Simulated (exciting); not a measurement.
Consider CaTiO3 (perovskite at 1598 K), space group I4/mcm.

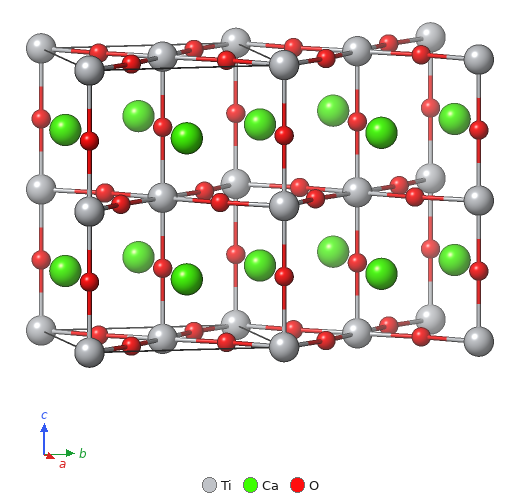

The structure (titanium light grey, calcium green, oxygen red). 1×2×1 conventional cells are drawn. Some periodic images of atoms are drawn too.

```cif
data_structure
_symmetry_space_group_name_H-M 'P 1'
_symmetry_Int_Tables_number 1
_cell_length_a 5.5008
_cell_length_b 5.5008
_cell_length_c 5.5008
_cell_angle_alpha 120.029
_cell_angle_beta 120.029
_cell_angle_gamma 89.949
_cell_volume 117.65
loop_
_atom_site_label
_atom_site_type_symbol
_atom_site_fract_x
_atom_site_fract_y
_atom_site_fract_z
_atom_site_occupancy
Ti1 Ti 0.50000 0.50000 0.00000 1
Ti2 Ti 0.00000 0.00000 0.00000 1
Ca3 Ca 0.25000 0.75000 0.50000 1
Ca4 Ca 0.75000 0.25000 0.50000 1
O5 O 0.77160 0.72840 0.50000 1
O6 O 0.27160 0.77160 0.04320 1
O7 O 0.22840 0.27160 0.50000 1
O8 O 0.72840 0.22840 0.95680 1
O9 O 0.75000 0.75000 0.00000 1
O10 O 0.25000 0.25000 0.00000 1
```

Absorber: atom 9, with 2 Ti at 1.95 Å (linear, site symmetry 422). Method: exciting, all-electron LAPW+lo, LDA, exchange and screened direct term (singlet BSE), 2×2×3 shifted k points, 60 conduction bands, |G+q| up to 3 bohr⁻¹, full RPA screening with nempty = 92, Lorentzian half width 0.45 eV.

**Question.** Predict the O K near-edge structure at this level.

Bound core exciton? Yes on this mesh: the first bright state (over 5 % of the brightest) lies at -0.55 eV from the Kohn–Sham onset and at -0.73 eV from the lowest bare transition of its own mesh. Maxima (height): 0.1 eV (0.83), 3.5 eV (1.00), 6.0 eV (0.40), 8.9 eV (0.35), 12.5 eV (0.72), 17.0 eV (0.27) and 20.0 eV (0.31).

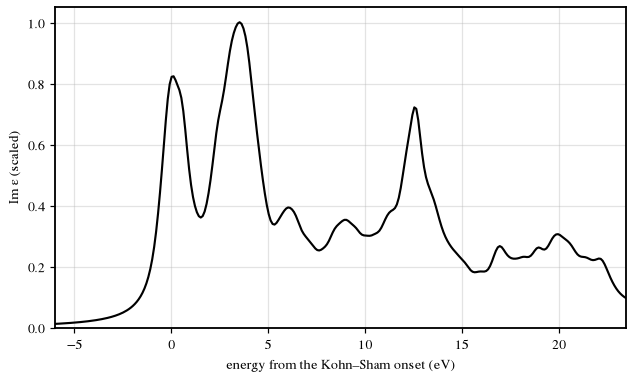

Energy from the Kohn–Sham onset, core level to the lowest empty state found on the meshes used; Im ε in relative units.

A mesh of 12 points doesn't converge binding energies, and fine structure above the first lines is partly noise of the mesh. Exchange and the short-range direct term aren't converged in the kernel cutoff. The zero comes from the unshifted 3×3×4 ground-state mesh; it is exact only where the band minimum lies on that mesh. The Kohn–Sham onset, 502 eV, is no photon energy: the scale needs a rigid shift. No quasiparticle correction widens the gap or stretches the bands. Vibrations and energy-dependent lifetimes are left out. The structure is a published determination, not relaxed.

Measured cost of this study's runs, whether or not they are used above (exciting, LDA, LAPW, CaTiO3, 10 atoms), all on 2 MPI ranks of Intel Xeon at 2.50GHz (Skylake/Cascade Lake), shared host:

| run | k-mesh | empty bands | runs | wall time |
| --- | --- | --- | --- | --- |
| SCF | 3×3×4 | – | 2 | 11 to 13 min each |
| core-level BSE | 2×2×3 | 60 | 1 | 34 min |

Each time is that of one step. Some steps read the files of earlier runs, which need not all be listed here.

[Banner, clock and machine lines of the logs are left out without a mark of their own.]

[Logs are printed without paths, hosts, clocks, repeated set-up lines and the standing remarks that a program may print on its own settings, such as how far it seeks lower states.]

[Hosts, paths, dates, database ids (printed as entryN), source tags and the programs' standing remarks are cut or masked in the printed files.]
